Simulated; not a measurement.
# NaB (triplet): correlated methods under varied settings

Aim: run NaB (triplet) at one geometry under a spread of methods and options, and see what each costs and gives.

Method: the settings change from run to run; program: unnamed code, Gaussian basis.

17 further runs of the same task are left out: 3 for a known fault of the program, 6 that didn't finish, 8 set aside as unsound or not needed. Runs told in other sessions of the task aren't counted.

## 1. What is computed

The geometry is a PBE0/def2-TZVP stationary point (not a proven minimum) of the parent state, kept for this charge and spin.

2 atoms, charge 0, spin multiplicity 3.

Atoms are counted from 1 here; the program's logs count them from 0.

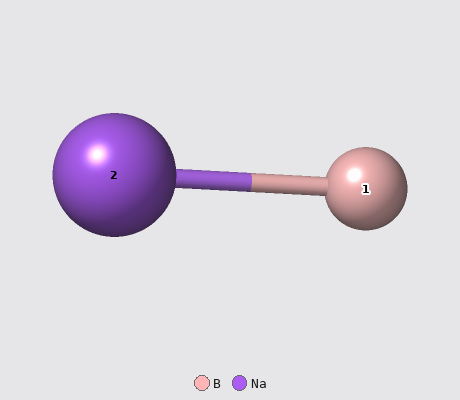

The geometry (boron pink, sodium purple); atoms are numbered from 1 in the order of the file.

As a file:

```
B     0.0000    0.0000    0.0000
Na    0.0000    0.0000    2.7022
```

## 2. CCSDT(Q)/B/6-31G*

Input file in.yaml:

```yaml
crystal:
  periodic: [false, false, false]
  atoms:
    - {symbol: B, position_ang: [0.000000, 0.000000, 0.000000]}
    - {symbol: Na, position_ang: [0.000000, 0.000000, 2.702200]}
basis:
  gaussian: {orbitals: "6-31G*"}
magnetization: {spin_polarized: true, initial_magnetization: 2}
hamiltonian: {xc: {name: r2SCAN}}
correlation: {method: ccsdt_q_b, electrons: outside_noble_gas}
output: {forces: true}
```

Started as:

```console
$ dft run in.yaml --threads 1 --pin off --events-out ev --progress --plain --max-ram 2393MiB
```

The log of the run (excerpt; [...] marks lines left out):

```text
Functional definition: r2SCAN
  name "r2SCAN"
  cite "Furness, Kaplan, Ning, Perdew & Sun, J. Phys. Chem. Lett. 11, 8208 (2020) doi:10.1021/acs.jpclett.0c02405"
  cite "Furness, Kaplan, Ning, Perdew & Sun, J. Phys. Chem. Lett. 11, 9248 (2020) doi:10.1021/acs.jpclett.0c03077"
  parent r2scan
[...]
525 factors; integrals over basis functions are off by at most 1.0e-7 eV
[...]
mean field -5085.74803795 eV, -186.8977931510 hartree, gradient 1.8e-6 eV, S^2 2.007825; 16 other end points of the search recorded, 0 dependent functions left out
6 core orbitals not correlated: weight in the atoms' cores, before any rotation towards them, 1.000 or more for the frozen orbitals, at most 0.000 for the correlated occupied ones
reference -5071.27017351 eV, -186.3657414461 hartree; 3, 1 occupied and 25, 27 virtual orbitals, 525 factors
second order -1.36727144 eV of doubles, -0.05961739 eV of singles
cycle   1  -1.71889497 eV  change   -2.9e-1 eV  update   6.3e-2
[...]
cycle  21  -1.98803260 eV  change   -7.2e-8 eV  update   1.8e-7
perturbative correction -0.00211530 eV, -0.0000777359 hartree
[...]
Total energy: -5073.26032141 eV, -186.4388780323 hartree
Atom 0 at     0.000000     0.000000     0.000000 Å, force     0.000000    -0.000000     0.385675 eV/Å
Atom 1 at     0.000000     0.000000     2.702200 Å, force    -0.000000    -0.000000    -0.385675 eV/Å
Dipole moment:    -0.000000    -0.000000     0.967039 e Å
```

It took 18 s on 1 thread of AMD EPYC 7B13, shared host.

From the report: ⟨S²⟩ of the determinant 2.008 (pure triplet: 2.00); correlation -1.9901 eV; T1 0.023; largest double amplitude 0.12. The orbitals are Kohn-Sham ones, so correlation energy and T1 don't compare with those on Hartree-Fock orbitals.

## 3. CCSDT(Q) on UHF/6-31G*

Edit in.yaml of step 2 so:

```diff
@@ -8,4 +8,4 @@
 magnetization: {spin_polarized: true, initial_magnetization: 2}
-hamiltonian: {xc: {name: r2SCAN}}
-correlation: {method: ccsdt_q_b, electrons: outside_noble_gas}
+correlation: {method: ccsdt_q, electrons: outside_noble_gas}
+accuracy: high
 output: {forces: true}
```

Same command.

The log of the run (excerpt; [...] marks lines left out):

```text
Functional definition: HF
  name "HF"
  cite "Fock, Z. Phys. 61, 126 (1930) doi:10.1007/BF01340294"
  parent pbe
[...]
580 factors; integrals over basis functions are off by at most 2.3e-9 eV
[...]
mean field -5071.42224892 eV, -186.3713301142 hartree, gradient 2.0e-8 eV, S^2 2.033433; 25 other end points of the search recorded, 0 dependent functions left out
determinant -5071.42224892 eV, -186.3713301142 hartree, with singles and doubles -5073.22975244 eV, -186.4377546435 hartree
determinant -5070.99044562 eV, -186.3554616359 hartree, with singles and doubles -5072.61340357 eV, -186.4151042405 hartree
determinant -5070.60787024 eV, -186.3414022498 hartree, with singles and doubles -5072.35645633 eV, -186.4056616033 hartree
determinant -5069.76927237 eV, -186.3105843467 hartree, with singles and doubles -5071.67430137 eV, -186.3805928711 hartree
[...]
determinant -5068.42487248 eV, -186.2611785620 hartree, with singles and doubles -5070.60307056 eV, -186.3412258649 hartree
6 core orbitals not correlated: weight in the atoms' cores, before any rotation towards them, 1.000 or more for the frozen orbitals, at most 0.000 for the correlated occupied ones
reference -5071.42224892 eV, -186.3713301142 hartree; 3, 1 occupied and 25, 27 virtual orbitals, 580 factors
second order -1.23452263 eV of doubles, -0.00000000 eV of singles
cycle   1  -1.54778099 eV  change   -3.1e-1 eV  update   6.8e-2
[...]
cycle  32  -1.87017072 eV  change  -3.5e-10 eV  update  2.8e-10
perturbative correction -0.00197130 eV, -0.0000724439 hartree
[...]
Total energy: -5073.29439094 eV, -186.4401300644 hartree
Atom 0 at     0.000000     0.000000     0.000000 Å, force    -0.000000     0.000000     0.389528 eV/Å
Atom 1 at     0.000000     0.000000     2.702200 Å, force     0.000000    -0.000000    -0.389528 eV/Å
Dipole moment:    -0.000000     0.000000     0.963716 e Å
```

Run time: 13 s. Hardware: 1 thread of AMD EPYC 7B13, shared host; peak memory 0.25 GiB.

From the report: ⟨S²⟩ of the determinant 2.033 (pure triplet: 2.00); correlation -1.8721 eV; T1 0.046; largest double amplitude 0.12.

## 4. NEVPT4(SD)(4,6)/6-31G*

Input file in.yaml:

```yaml
crystal:
  periodic: [false, false, false]
  atoms:
    - {symbol: B, position_ang: [0.000000, 0.000000, 0.000000]}
    - {symbol: Na, position_ang: [0.000000, 0.000000, 2.702200]}
basis:
  gaussian: {orbitals: "6-31G*"}
magnetization: {spin_polarized: false, initial_magnetization: 2}
correlation: {method: fic_nevpt4_sd, electrons: outside_noble_gas, active_space: {window: {electrons: 4, orbitals: 6}}}
accuracy: high
scf: {lower_state_search: light}
```

The command is unchanged.

The log of the run (excerpt; [...] marks lines left out):

```text
Functional definition: HF
  name "HF"
  cite "Fock, Z. Phys. 61, 126 (1930) doi:10.1007/BF01340294"
  parent pbe
[...]
580 factors; integrals over basis functions are off by at most 2.3e-9 eV
[...]
mean field -5071.30444191 eV, -186.3670007865 hartree, gradient 2.2e-8 eV, S^2 2.000000; 18 other end points of the search recorded, 0 dependent functions left out
reference -5071.30444191 eV, -186.3670007865 hartree; 9, 7 occupied and 25, 27 virtual orbitals, 580 factors
state -5072.35413902 eV, -186.4055764438 hartree
state -5072.35413902 eV, -186.4055764438 hartree; corrected -5073.26155794 eV, -186.4389234740 hartree
Total energy: -5073.26155794 eV, -186.4389234740 hartree
```

It took 2.4 s on 1 thread of AMD EPYC 7B13, shared host.

From the report: 60 determinants; active occupations 1.91, 0.98, 0.98, 0.05, 0.05, 0.03.

## 5. CCSD(T) on ROHF/cc-pVTZ

Input file in.yaml:

```yaml
crystal:
  periodic: [false, false, false]
  atoms:
    - {symbol: B, position_ang: [0.000000, 0.000000, 0.000000]}
    - {symbol: Na, position_ang: [0.000000, 0.000000, 2.702200]}
basis:
  gaussian: {orbitals: cc-pVTZ}
magnetization: {spin_polarized: false, initial_magnetization: 2}
correlation: {method: ccsd_t, electrons: outside_noble_gas}
```

The command is unchanged.

The log of the run (excerpt; [...] marks lines left out):

```text
Functional definition: HF
  name "HF"
  cite "Fock, Z. Phys. 61, 126 (1930) doi:10.1007/BF01340294"
  parent pbe
[...]
370 factors; integrals over basis functions are off by at most 1.1e-3 eV
[...]
mean field -5072.07517475 eV, -186.3953246961 hartree, gradient 2.0e-6 eV, S^2 2.000000; 22 other end points of the search recorded, 0 dependent functions left out
[...]
determinant -5072.07517475 eV, -186.3953246961 hartree, with singles and doubles -5074.40629546 eV, -186.4809918020 hartree
determinant -5071.50384744 eV, -186.3743288047 hartree, with singles and doubles -5073.46949088 eV, -186.4465648687 hartree
determinant -5071.37193023 eV, -186.3694809367 hartree, with singles and doubles -5073.73754574 eV, -186.4564157031 hartree
determinant -5070.45567324 eV, -186.3358091131 hartree, with singles and doubles -5072.76955946 eV, -186.4208428635 hartree
[...]
determinant -5069.42243529 eV, -186.2978383190 hartree, with singles and doubles -5071.40920715 eV, -186.3708508383 hartree
determinant -5069.18050577 eV, -186.2889475732 hartree, with singles and doubles -5071.35256080 eV, -186.3687691233 hartree
determinant -5068.87738401 eV, -186.2778080539 hartree, with singles and doubles -5070.92464064 eV, -186.3530433472 hartree
6 core orbitals not correlated: weight in the atoms' cores, before any rotation towards them, 1.000 or more for the frozen orbitals, at most 0.000 for the correlated occupied ones
reference -5072.07517475 eV, -186.3953246961 hartree; 3, 1 occupied and 55, 57 virtual orbitals, 370 factors
second order -1.69185878 eV of doubles, -0.06251457 eV of singles
cycle   1  -2.24996813 eV  change   -1.1e-1 eV  update   2.2e-2
[...]
cycle  11  -2.26055457 eV  change    1.1e-6 eV  update   3.4e-6
perturbative correction -0.09003647 eV, -0.0033087794 hartree
Total energy: -5074.42576580 eV, -186.4817073236 hartree
```

Run time: 4.5 s. Hardware: 1 thread of AMD EPYC 7B13, shared host.

From the report: correlation -2.3506 eV; T1 0.032; largest double amplitude 0.07.

## 6. CCSDT on UHF/pcseg-2

Input file in.yaml:

```yaml
crystal:
  periodic: [false, false, false]
  atoms:
    - {symbol: B, position_ang: [0.000000, 0.000000, 0.000000]}
    - {symbol: Na, position_ang: [0.000000, 0.000000, 2.702200]}
basis:
  gaussian: {orbitals: pcseg-2}
magnetization: {spin_polarized: true, initial_magnetization: 2}
correlation: {method: ccsdt, electrons: outside_noble_gas}
output: {forces: true}
```

Launched as before.

The log of the run (excerpt; [...] marks lines left out):

```text
Functional definition: HF
  name "HF"
  cite "Fock, Z. Phys. 61, 126 (1930) doi:10.1007/BF01340294"
  parent pbe
[...]
617 factors; integrals over basis functions are off by at most 1.7e-7 eV
[...]
mean field -5071.83467037 eV, -186.3864863232 hartree, gradient 7.5e-6 eV, S^2 2.022440; 23 other end points of the search recorded, 0 dependent functions left out
determinant -5071.83467037 eV, -186.3864863232 hartree, with singles and doubles -5073.89765738 eV, -186.4622996974 hartree
determinant -5071.25170947 eV, -186.3650629053 hartree, with singles and doubles -5073.02698687 eV, -186.4303031464 hartree
determinant -5071.16155153 eV, -186.3617496620 hartree, with singles and doubles -5073.17851000 eV, -186.4358715185 hartree
determinant -5070.18835071 eV, -186.3259851916 hartree, with singles and doubles -5072.29468029 eV, -186.4033913757 hartree
[...]
determinant -5068.81262831 eV, -186.2754283259 hartree, with singles and doubles -5070.70395235 eV, -186.3449332022 hartree
determinant -5068.73583711 eV, -186.2726063011 hartree, with singles and doubles -5071.42575280 eV, -186.3714588795 hartree
6 core orbitals not correlated: weight in the atoms' cores, before any rotation towards them, 1.000 or more for the frozen orbitals, at most 0.000 for the correlated occupied ones
reference -5071.83467037 eV, -186.3864863232 hartree; 3, 1 occupied and 40, 42 virtual orbitals, 617 factors
second order -1.47927458 eV of doubles, -0.00000000 eV of singles
cycle   1  -1.79813312 eV  change   -3.2e-1 eV  update   6.6e-2
[...]
cycle  20  -2.10226392 eV  change   -2.0e-7 eV  update   2.0e-7
[...]
Total energy: -5073.93693429 eV, -186.4637430972 hartree
Atom 0 at     0.000000     0.000000     0.000000 Å, force    -0.000000    -0.000000     0.395744 eV/Å
Atom 1 at     0.000000     0.000000     2.702200 Å, force     0.000000    -0.000000    -0.395744 eV/Å
Dipole moment:     0.000000    -0.000000     1.448558 e Å
```

Run time: 26 s. Hardware: 1 thread of AMD EPYC 7B13, shared host; peak memory 0.33 GiB.

From the report: ⟨S²⟩ of the determinant 2.022 (pure triplet: 2.00); correlation -2.1023 eV; T1 0.033; largest double amplitude 0.07.

## 7. CCSDT/6-31G

Input file in.yaml:

```yaml
crystal:
  periodic: [false, false, false]
  atoms:
    - {symbol: B, position_ang: [0.000000, 0.000000, 0.000000]}
    - {symbol: Na, position_ang: [0.000000, 0.000000, 2.702200]}
basis:
  gaussian: {orbitals: 6-31G}
magnetization: {spin_polarized: true, initial_magnetization: 2}
hamiltonian: {xc: {name: PBE0}}
correlation: {method: ccsdt, electrons: all}
```

Launched as before.

The log of the run (excerpt; [...] marks lines left out):

```text
Functional definition: PBE0
  name "PBE0"
  cite "Adamo & Barone, J. Chem. Phys. 110, 6158 (1999) doi:10.1063/1.478522"
  cite "Perdew, Burke & Ernzerhof, Phys. Rev. Lett. 77, 3865 (1996) doi:10.1103/PhysRevLett.77.3865"
  parent pbe
[...]
442 factors; integrals over basis functions are off by at most 1.8e-7 eV
[...]
mean field -5083.16009089 eV, -186.8026878506 hartree, gradient 7.3e-7 eV, S^2 2.005111; 6 other end points of the search recorded, 0 dependent functions left out
reference -5071.21187344 eV, -186.3635989580 hartree; 9, 7 occupied and 13, 15 virtual orbitals, 442 factors
second order -0.93726480 eV of doubles, -0.07805576 eV of singles
cycle   1  -1.25843269 eV  change   -2.4e-1 eV  update   6.8e-2
[...]
cycle  18  -1.52751276 eV  change    6.0e-7 eV  update   1.5e-6
Total energy: -5072.73938620 eV, -186.4197340167 hartree
```

It took 3.7 s on 1 thread of AMD EPYC 7B13, shared host.

From the report: ⟨S²⟩ of the determinant 2.005 (pure triplet: 2.00); correlation -1.5275 eV; T1 0.014; largest double amplitude 0.12. The orbitals are Kohn-Sham ones, so correlation energy and T1 don't compare with those on Hartree-Fock orbitals.

## 8. HF (UHF)/STO-3G

Input file in.yaml:

```yaml
crystal:
  periodic: [false, false, false]
  atoms:
    - {symbol: B, position_ang: [0.000000, 0.000000, 0.000000]}
    - {symbol: Na, position_ang: [0.000000, 0.000000, 2.702200]}
basis:
  gaussian: {orbitals: STO-3G}
magnetization: {spin_polarized: true, initial_magnetization: 2}
hamiltonian: {xc: hf}
output: {orbitals: {seedname: orbitals}}
```

The command is unchanged.

The log of the run:

```text
Functional definition: HF
  name "HF"
  cite "Fock, Z. Phys. 61, 126 (1930) doi:10.1007/BF01340294"
  parent pbe
  exchange = exact_x
  correlation = 0
143 factors; integrals over basis functions are off by at most 2.9e-4 eV
mean field evaluation 1: about -5004.1267 eV, gradient 7.2e0 eV
mean field evaluation 2: about -5004.1293 eV, gradient 7.2e0 eV
mean field evaluation 4: about -5004.6042 eV, gradient 1.3e0 eV
mean field evaluation 8: about -5004.6714 eV, gradient 3.3e-3 eV
mean field evaluation 16: about -5004.2957 eV, gradient 1.3e0 eV
mean field evaluation 32: about -5003.8535 eV, gradient 2.8e0 eV
mean field -5004.67144271 eV, -183.9182832315 hartree, gradient 1.2e-5 eV, S^2 2.003710; 0 other end points of the search recorded, 0 dependent functions left out
reference -5004.67144271 eV, -183.9182832315 hartree; 9, 7 occupied and 5, 7 virtual orbitals, 143 factors
Total energy: -5004.67144271 eV, -183.9182832315 hartree
```

It took 0.09 s on 1 thread of AMD EPYC 7B13, shared host.

From the report: ⟨S²⟩ of the determinant 2.004 (pure triplet: 2.00).

## 9. CASSCF(4,5)/def2-SVP

Input file in.yaml:

```yaml
crystal:
  periodic: [false, false, false]
  atoms:
    - {symbol: B, position_ang: [0.000000, 0.000000, 0.000000]}
    - {symbol: Na, position_ang: [0.000000, 0.000000, 2.702200]}
basis:
  gaussian: {orbitals: def2-SVP}
magnetization: {spin_polarized: false, initial_magnetization: 2}
correlation: {active_space: {window: {electrons: 4, orbitals: 5}}}
```

Launched as before.

The log of the run:

```text
Functional definition: HF
  name "HF"
  cite "Fock, Z. Phys. 61, 126 (1930) doi:10.1007/BF01340294"
  parent pbe
  exchange = exact_x
  correlation = 0
279 factors; integrals over basis functions are off by at most 4.1e-4 eV
mean field evaluation 1: about -5069.0496 eV, gradient 3.4e0 eV
mean field evaluation 2: about -5069.0539 eV, gradient 3.4e0 eV
mean field evaluation 4: about -5069.4301 eV, gradient 1.3e0 eV
mean field evaluation 8: about -5069.5217 eV, gradient 2.1e-1 eV
mean field evaluation 16: about -5068.8516 eV, gradient 5.3e0 eV
mean field evaluation 32: about -5069.5223 eV, gradient 1.9e-6 eV
mean field evaluation 64: about -5069.2836 eV, gradient 2.7e0 eV
mean field evaluation 96: about -5068.8286 eV, gradient 1.5e-4 eV
mean field -5069.52234919 eV, -186.3015100870 hartree, gradient 2.8e-6 eV, S^2 2.000000; 15 other end points of the search recorded, 0 dependent functions left out
reference -5069.52234919 eV, -186.3015100870 hartree; 9, 7 occupied and 20, 22 virtual orbitals, 279 factors
state -5070.24314877 eV, -186.3279989832 hartree
Total energy: -5070.24314877 eV, -186.3279989832 hartree
```

Wall time 0.63 s (1 thread of AMD EPYC 7B13, shared host).

From the report: 100 determinants; active occupations 1.91, 1.00, 1.00, 0.05, 0.04.

## 10. MRCISD+Q(relaxed)(4,5)/def2-SVPD

Input file in.yaml:

```yaml
crystal:
  periodic: [false, false, false]
  atoms:
    - {symbol: B, position_ang: [0.000000, 0.000000, 0.000000]}
    - {symbol: Na, position_ang: [0.000000, 0.000000, 2.702200]}
basis:
  gaussian: {orbitals: def2-SVPD}
magnetization: {spin_polarized: false, initial_magnetization: 2}
correlation: {method: fic_mrcisd_q_relaxed, electrons: outside_noble_gas, active_space: {window: {electrons: 4, orbitals: 5}}}
```

Launched as before.

The log of the run (excerpt; [...] marks lines left out):

```text
Functional definition: HF
  name "HF"
  cite "Fock, Z. Phys. 61, 126 (1930) doi:10.1007/BF01340294"
  parent pbe
[...]
358 factors; integrals over basis functions are off by at most 5.9e-4 eV
[...]
mean field -5069.55540730 eV, -186.3027249500 hartree, gradient 2.1e-6 eV, S^2 2.000000; 18 other end points of the search recorded, 0 dependent functions left out
reference -5069.55540730 eV, -186.3027249500 hartree; 9, 7 occupied and 29, 31 virtual orbitals, 358 factors
state -5070.26896907 eV, -186.3289478614 hartree
contracted CI cycle   1: correlation 0.00000000 eV, 0.0000000000 hartree, residual 6.69e0 eV
contracted CI cycle   2: correlation -1.20450988 eV, -0.0442649216 hartree, residual 1.81e0 eV
contracted CI cycle   3: correlation -1.30735400 eV, -0.0480443734 hartree, residual 7.36e-1 eV
contracted CI cycle   4: correlation -1.32895447 eV, -0.0488381760 hartree, residual 3.75e-1 eV
contracted CI cycle   5: correlation -1.33528862 eV, -0.0490709515 hartree, residual 2.28e-1 eV
contracted CI cycle   6: correlation -1.33780198 eV, -0.0491633161 hartree, residual 1.13e-1 eV
contracted CI cycle   7: correlation -1.33837922 eV, -0.0491845293 hartree, residual 5.41e-2 eV
contracted CI cycle   8: correlation -1.33850844 eV, -0.0491892778 hartree, residual 3.02e-2 eV
contracted CI cycle   9: correlation -1.33854507 eV, -0.0491906240 hartree, residual 1.43e-2 eV
contracted CI cycle  10: correlation -1.33855306 eV, -0.0491909178 hartree, residual 6.23e-3 eV
contracted CI cycle  11: correlation -1.33855440 eV, -0.0491909670 hartree, residual 2.86e-3 eV
contracted CI cycle  12: correlation -1.33855468 eV, -0.0491909772 hartree, residual 1.14e-3 eV
contracted CI cycle  13: correlation -1.33855472 eV, -0.0491909788 hartree, residual 4.19e-4 eV
state -5070.26896907 eV, -186.3289478614 hartree; corrected -5071.69080729 eV, -186.3811994522 hartree
Total energy: -5071.69080729 eV, -186.3811994522 hartree
```

Wall time 2.3 s (1 thread of AMD EPYC 7B13, shared host).

From the report: 24 determinants; active occupations 1.91, 1.00, 1.00, 0.05, 0.04.

## 11. The runs in one table

```
                                 level         correlated  functions  energy (eV)    time
CCSDT(Q)/B/6-31G* (on r2SCAN orbitals)  outside noble gas         34   -5073.2603    18 s
                CCSDT(Q) on UHF/6-31G*  outside noble gas         34   -5073.2944    13 s
                NEVPT4(SD)(4,6)/6-31G*  outside noble gas         34   -5073.2616   2.4 s
               CCSD(T) on ROHF/cc-pVTZ  outside noble gas         64   -5074.4258   4.5 s
                  CCSDT on UHF/pcseg-2  outside noble gas         49   -5073.9369    26 s
        CCSDT/6-31G (on PBE0 orbitals)                all         22   -5072.7394   3.7 s
                       HF (UHF)/STO-3G                            14   -5004.6714  0.09 s
                  CASSCF(4,5)/def2-SVP                            29   -5070.2431  0.63 s
      MRCISD+Q(relaxed)(4,5)/def2-SVPD  outside noble gas         38   -5071.6908   2.3 s
```

## 12. What came out

| quantity | value |
| --- | --- |
| runs | 9 |
| quickest | HF (UHF)/STO-3G, 0.09 s |
| slowest | CCSDT on UHF/pcseg-2, 26 s |

Total energies in different bases, with other cores or another treatment of relativity can't be set against each other. CCSDT on UHF/pcseg-2 took 283 times as long as HF (UHF)/STO-3G; the jobs differ in more than the method.
